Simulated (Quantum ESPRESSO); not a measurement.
# Infrared spectrum of K₂Te from first principles

K₂Te, cubic, space group Fm3̄m (No. 225), a = 7.873 Å. The modes were computed with LDA in Quantum ESPRESSO, at the computed lattice constants. Each line is drawn with a width of 4 cm⁻¹, chosen for the plot; the lines are those of transverse modes, and the longitudinal ones of polar modes lie higher.

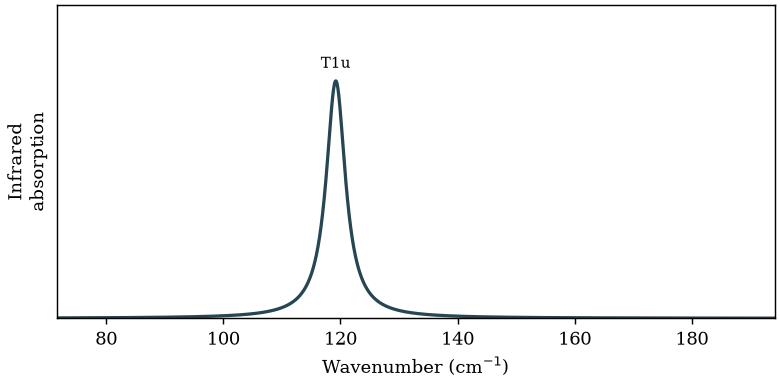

The primitive cell has three atoms, so there are 6 optical modes at the zone centre; they fall on two frequencies. Only the T1u mode at 119.2 cm⁻¹ shows in the infrared spectrum.

| frequency (cm⁻¹) | modes | symmetry | infrared (strongest = 100) |
| --- | --- | --- | --- |
| 119.2 | 3 | T1u | 100 |
| 120.8 | 3 | T2g | 0 |

Wall times in the study that this comes from, which may hold more runs than are used here (LDA, K2Te, 3 atoms, k-mesh 6×6×6, cutoff 40 Ry), on shared hosts:

| program | run | hardware | wall time |
| --- | --- | --- | --- |
| Quantum ESPRESSO's pw.x | SCF | 4 MPI ranks of Arm Neoverse V2 | 14 s |
| Quantum ESPRESSO's ph.x | phonons by linear response | 4 MPI ranks of Arm Neoverse V2 | 2.7 min |
| Quantum ESPRESSO's dynmat.x | zone-centre modes, IR and Raman | 1 thread of Arm Neoverse V2 | 0.46 s |

Each time is that of one step. Some steps read the files of earlier runs, which need not all be listed here.

[This study's Quantum ESPRESSO runs used version 7.5.]
